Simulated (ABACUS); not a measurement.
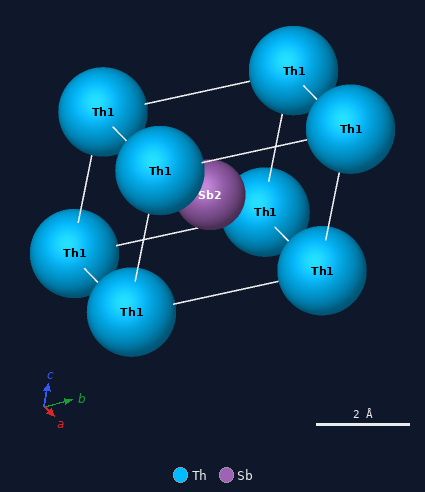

*The structure as given in the input (spheres-only view of the cell of the calculation, seen slightly off an axis; atoms are numbered from 1 in the order of the input).*

Run report: ThSb, tune calculation (part 1 of 2)

- system: ThSb (2 atoms in the cell)
- method: Kohn-Sham DFT of a periodic cell, PBE, PseudoDojo NC SR 0.4.1 PBE standard, unnamed-code NC actinides, no spin polarisation (ABACUS 3.10.1)

The structure derives from an entry of the Crystallography Open Database. It belongs to a series of runs on one base structure; here: ks_solver: genelpa.

## What the program printed
```
ABACUS v3.10.1

               Atomic-orbital Based Ab-initio Computation at UStc

 ------------------------------------------------------------------------------------

 READING GENERAL INFORMATION
                           global_out_dir = OUT.ThSb/
                           global_in_card = INPUT
                               pseudo_dir = ./
                              orbital_dir = ./
                                    DSIZE = 4
                                    GSIZE = 1

 READING UNITCELL INFORMATION
                                    ntype = 2
                  lattice constant (Bohr) = 1.88973
              lattice constant (Angstrom) = 1

 READING ATOM TYPE 1
                               atom label = Th
                      L=0, number of zeta = 3
                      L=1, number of zeta = 2
                      L=2, number of zeta = 3
                      L=3, number of zeta = 2
             number of atom for this type = 1

 READING ATOM TYPE 2
                               atom label = Sb
                      L=0, number of zeta = 2
                      L=1, number of zeta = 2
                      L=2, number of zeta = 2
             number of atom for this type = 1

                        TOTAL ATOM NUMBER = 2
DIRECT COORDINATES
    atom                   x                   y                   z     mag                  vx                  vy                  vz
taud_Th1            0.9983920000        0.0141910000        0.0083110000  0.0000        0.0000000000        0.0000000000        0.0000000000
taud_Sb1            0.5149470000        0.4985840000        0.4953400000  0.0000        0.0000000000        0.0000000000        0.0000000000

                          Volume (Bohr^3) = 425.476
                             Volume (A^3) = 63.049

 Lattice vectors: (Cartesian coordinate: in unit of a_0)
                   +0              +3.159              +3.159
               +3.159                  +0              +3.159
               +3.159              +3.159                  +0
 Reciprocal vectors: (Cartesian coordinate: in unit of 2 pi/a_0)
            -0.158278           +0.158278           +0.158278
            +0.158278           -0.158278           +0.158278
            +0.158278           +0.158278           -0.158278
 The esolver type has been set to : ksdft_lcao

                PAO radial cut off (Bohr) = 10

 Read in pseudopotential file is Th.upf
                     pseudopotential type = NC
          exchange-correlation functional = PBE
                 nonlocal core correction = 1
                        valence electrons = 22
                                     lmax = 3
                           number of zeta = 6
                     number of projectors = 8
                           L of projector = 0
                           L of projector = 0
                           L of projector = 1
                           L of projector = 1
                           L of projector = 2
                           L of projector = 2
                           L of projector = 3
                           L of projector = 3
                PAO radial cut off (Bohr) = 10

 Read in pseudopotential file is Sb.upf
                     pseudopotential type = NC
          exchange-correlation functional = PBE
                 nonlocal core correction = 1
                        valence electrons = 15
                                     lmax = 2
                           number of zeta = 3
                     number of projectors = 6
                           L of projector = 0
                           L of projector = 0
                           L of projector = 1
                           L of projector = 1
                           L of projector = 2
                           L of projector = 2
     initial pseudo atomic orbital number = 31

 SETUP THE ELECTRONS NUMBER
            electron number of element Th = 22
      total electron number of element Th = 22
            electron number of element Sb = 15
      total electron number of element Sb = 15
            AUTOSET number of electrons:  = 37
                           occupied bands = 19
                                   NLOCAL = 56
                                   NBANDS = 23
                                   NBANDS = 23
                                   NLOCAL = 56

%%%%%%%%%%%%%%%%%%%%%%%%%%%%%%%%%%%%%%%%%%%%%%%%%%%%%%%%%%%%%%%%%%%%%%%%%%%%%%%%%%%%%%%%%%%%%%%%%%%%%%%%%%
 Warning: the number of valence electrons in pseudopotential > 4 for Th: [Rn] 6d2 7s2
 Warning: the number of valence electrons in pseudopotential > 5 for Sb: [Kr] 4d10 5s2 5p3
 Pseudopotentials with additional electrons can yield (more) accurate outcomes, but may be less efficient.
 If you're confident that your chosen pseudopotential is appropriate, you can safely ignore this warning.
%%%%%%%%%%%%%%%%%%%%%%%%%%%%%%%%%%%%%%%%%%%%%%%%%%%%%%%%%%%%%%%%%%%%%%%%%%%%%%%%%%%%%%%%%%%%%%%%%%%%%%%%%%

 SETUP THE PLANE WAVE BASIS
 energy cutoff for charge/potential (unit:Ry) = 400
            fft grid for charge/potential = [ 54, 54, 54 ]
                        fft grid division = [ 2, 2, 2 ]
        big fft grid for charge/potential = [ 27, 27, 27 ]
                                     nbxx = 5103
                                     nrxx = 40824

 SETUP PLANE WAVES FOR CHARGE/POTENTIAL
                    number of plane waves = 57439
                         number of sticks = 1957

 PARALLEL PW FOR CHARGE/POTENTIAL
     PROC   COLUMNS(POT)             PW
        1            488          14360
        2            490          14360
        3            489          14359
        4            490          14360
 --------------- sum -------------------
        4           1957          57439
                            number of |g| = 484
                                  max |g| = 36.175
                                  min |g| = 0.0751557

----------- Double Check Mixing Parameters Begin ------------
mixing_type: broyden
mixing_beta: 0.7
mixing_gg0: 1
mixing_gg0_min: 0.1
mixing_ndim: 8
----------- Double Check Mixing Parameters End ------------

 LATTICE VECTORS: (CARTESIAN COORDINATE: IN UNIT OF A0)
                   +0              +3.159              +3.159
               +3.159                  +0              +3.159
               +3.159              +3.159                  +0
                       right hand lattice = 1
                                   NORM_A = 4.4675
                                   NORM_B = 4.4675
                                   NORM_C = 4.4675
                           ALPHA (DEGREE) = 60
                           BETA  (DEGREE) = 60
                           GAMMA (DEGREE) = 60

 The lattice vectors have been changed (STRU_SIMPLE.cif)

(for optimal symmetric configuration:)
                             BRAVAIS TYPE = 3
                     BRAVAIS LATTICE NAME = 03. Cubic F (face-centered)
                                    ibrav = 3
                                    IBRAV = 3
                                  BRAVAIS = FACE CENTERED CUBIC
                       LATTICE CONSTANT A = 6.318
Original cell was already a primitive cell.
                        ROTATION MATRICES = 48
              PURE POINT GROUP OPERATIONS = 1
                   SPACE GROUP OPERATIONS = 1
                              POINT GROUP = C_1
               POINT GROUP IN SPACE GROUP = C_1

 SETUP K-POINTS
                                    nspin = 1
                   Input type of k points = Monkhorst-Pack(Gamma)
                                   nkstot = 125
                       right hand lattice = 1
(for reciprocal lattice: )
                             BRAVAIS TYPE = 2
                     BRAVAIS LATTICE NAME = 02. Cubic I (body-centered)
                                    ibrav = 2
                       right hand lattice = 1
(for k-lattice: )
                             BRAVAIS TYPE = 2
                     BRAVAIS LATTICE NAME = 02. Cubic I (body-centered)
                                    ibrav = 2
                       right hand lattice = 1
                        ROTATION MATRICES = 48
                               nkstot_ibz = 63
K-POINTS REDUCTION ACCORDING TO SYMMETRY
     IBZ    DIRECT_X    DIRECT_Y    DIRECT_Z  WEIGHT  ibz2bz
       1  0.00000000  0.00000000  0.00000000  0.0080       0
       2  0.20000000  0.00000000  0.00000000  0.0160       1
       3  0.40000000  0.00000000  0.00000000  0.0160       2
       4  0.00000000  0.20000000  0.00000000  0.0160       5
       5  0.20000000  0.20000000  0.00000000  0.0160       6
       6  0.40000000  0.20000000  0.00000000  0.0160       7
       7  0.40000000 -0.20000000  0.00000000  0.0160       8
       8 -0.20000000  0.20000000  0.00000000  0.0160       9
       9  0.00000000  0.40000000  0.00000000  0.0160      10
      10  0.20000000  0.40000000  0.00000000  0.0160      11
      11  0.40000000  0.40000000  0.00000000  0.0160      12
      12 -0.40000000  0.40000000  0.00000000  0.0160      13
      13 -0.20000000  0.40000000  0.00000000  0.0160      14
      14  0.00000000  0.00000000  0.20000000  0.0160      25
      15  0.20000000  0.00000000  0.20000000  0.0160      26
      16  0.40000000  0.00000000  0.20000000  0.0160      27
      17  0.40000000  0.00000000 -0.20000000  0.0160      28
      18 -0.20000000  0.00000000  0.20000000  0.0160      29
      19  0.00000000  0.20000000  0.20000000  0.0160      30
      20  0.20000000  0.20000000  0.20000000  0.0160      31
      21  0.40000000  0.20000000  0.20000000  0.0160      32
      22  0.40000000 -0.20000000 -0.20000000  0.0160      33
      23 -0.20000000  0.20000000  0.20000000  0.0160      34
      24  0.00000000  0.40000000  0.20000000  0.0160      35
      25  0.20000000  0.40000000  0.20000000  0.0160      36
      26  0.40000000  0.40000000  0.20000000  0.0160      37
      27 -0.40000000  0.40000000  0.20000000  0.0160      38
      28 -0.20000000  0.40000000  0.20000000  0.0160      39
      29  0.00000000  0.40000000 -0.20000000  0.0160      40
      30 -0.20000000  0.40000000 -0.20000000  0.0160      41
[... 33 further k points ...]

                               nkstot now = 63
[... K-POINTS DIRECT COORDINATES: 63 rows ...]

           k-point number in this process = 63
       minimum distributed K point number = 63
[... stars of the k points ...]

[... K-POINTS CARTESIAN COORDINATES: 63 rows ...]

[... K-POINTS DIRECT COORDINATES: 63 rows ...]

 SETUP PLANE WAVES FOR WAVE FUNCTIONS
     energy cutoff for wavefunc (unit:Ry) = 100
              fft grid for wave functions = [ 54, 54, 54 ]
                    number of plane waves = 8801
                         number of sticks = 559

 PARALLEL PW FOR WAVE FUNCTIONS
     PROC   COLUMNS(POT)             PW
        1            140           2201
        2            140           2201
        3            140           2201
        4            139           2198
 --------------- sum -------------------
        4            559           8801

 SET NONLOCAL PSEUDOPOTENTIAL PROJECTORS
 SET NONLOCAL PSEUDOPOTENTIAL PROJECTORS
 max number of nonlocal projetors among all species is 8

 -------------------------------------------
 SELF-CONSISTENT
 -------------------------------------------

 SETUP SEARCHING RADIUS FOR PROGRAM TO SEARCH ADJACENT ATOMS
                  longest orb rcut (Bohr) = 8
   longest nonlocal projector rcut (Bohr) = 2.18
                     search radius (Bohr) = 20.4
              searching radius is (Bohr)) = 20.4
         searching radius unit is (Bohr)) = 1.89
                         PeriodicBoundary = 1
                        Radius(unit:lat0) = 10.8
                                   glayer = [ 4, 4, 4 ]
                             glayer_minus = [ 3, 3, 3 ]

Find the coordinate range of the input atom(unit:lat0).
                                  min_tau = [ -18.9, -15.8, -15.8 ]
                                  max_tau = [ 22.1, 22.1, 22.2 ]
                                BoxNumber = [ 7, 7, 7 ]

 SETUP EXTENDED REAL SPACE GRID FOR GRID INTEGRATION
                          real space grid = [ 54, 54, 54 ]
                 big cell numbers in grid = [ 27, 27, 27 ]
             meshcell numbers in big cell = [ 2, 2, 2 ]
                        extended fft grid = [ 32, 32, 32 ]
                dimension of extened grid = [ 92, 92, 92 ]
                            UnitCellTotal = 125
              Atom number in sub-FFT-grid = 2
    Local orbitals number in sub-FFT-grid = 56
                                ParaV.nnr = 37306
                                 init_chg = atomic

 LCAO ALGORITHM --------------- ION=   1  ELEC=   1--------------------------------

 Density error is 0.0306247159841
----------------------------------------------------------
     Energy           Rydberg                 eV
----------------------------------------------------------
 E_KohnSham     -528.9509378400      -7196.7467170680
 E_Harris       -530.0704408861      -7211.9783374232
 E_Fermi        1.1117391459         15.1259870736
----------------------------------------------------------

 LCAO ALGORITHM --------------- ION=   1  ELEC=   2--------------------------------

 Density error is 0.00956692818037
----------------------------------------------------------
     Energy           Rydberg                 eV
----------------------------------------------------------
 E_KohnSham     -528.9591774630      -7196.8588228902
 E_Harris       -528.3835010838      -7189.0263439293
 E_Fermi        1.0934208193         14.8767534539
----------------------------------------------------------

 LCAO ALGORITHM --------------- ION=   1  ELEC=   3--------------------------------

 Density error is 0.00415041651727
----------------------------------------------------------
     Energy           Rydberg                 eV
----------------------------------------------------------
 E_KohnSham     -528.9608485387      -7196.8815590407
 E_Harris       -529.1940137502      -7200.0539344928
 E_Fermi        1.1029949430         15.0070160896
----------------------------------------------------------

 LCAO ALGORITHM --------------- ION=   1  ELEC=   4--------------------------------

 Density error is 0.000597185574961
----------------------------------------------------------
     Energy           Rydberg                 eV
----------------------------------------------------------
 E_KohnSham     -528.9610323182      -7196.8840594899
 E_Harris       -528.9418256822      -7196.6227398013
 E_Fermi        1.1005161811         14.9732908042
----------------------------------------------------------

 LCAO ALGORITHM --------------- ION=   1  ELEC=   5--------------------------------

 Density error is 3.31711769425e-05
----------------------------------------------------------
     Energy           Rydberg                 eV
----------------------------------------------------------
 E_KohnSham     -528.9610334162      -7196.8840744281
 E_Harris       -528.9613532813      -7196.8884264168
 E_Fermi        1.1007474782         14.9764377622
----------------------------------------------------------

 LCAO ALGORITHM --------------- ION=   1  ELEC=   6--------------------------------

 Density error is 6.92609104673e-06
----------------------------------------------------------
     Energy           Rydberg                 eV
----------------------------------------------------------
 E_KohnSham     -528.9610334342      -7196.8840746736
 E_Harris       -528.9610915760      -7196.8848657338
 E_Fermi        1.1007492613         14.9764620233
----------------------------------------------------------

 LCAO ALGORITHM --------------- ION=   1  ELEC=   7--------------------------------

 Density error is 1.73623312343e-06
----------------------------------------------------------
     Energy           Rydberg                 eV
----------------------------------------------------------
 E_KohnSham     -528.9610334343      -7196.8840746755
 E_Harris       -528.9610413237      -7196.8841820161
 E_Fermi        1.1007497696         14.9764689382
----------------------------------------------------------
```

Run time: the ABACUS run behind this (2 atoms in its input) needed 7 s of wall time on 4 MPI ranks of Intel Xeon 6975P-C (Granite Rapids). The command was `OMP_NUM_THREADS=1 mpirun -np 4 abacus > log`. The host was shared with other jobs, which can slow a run.
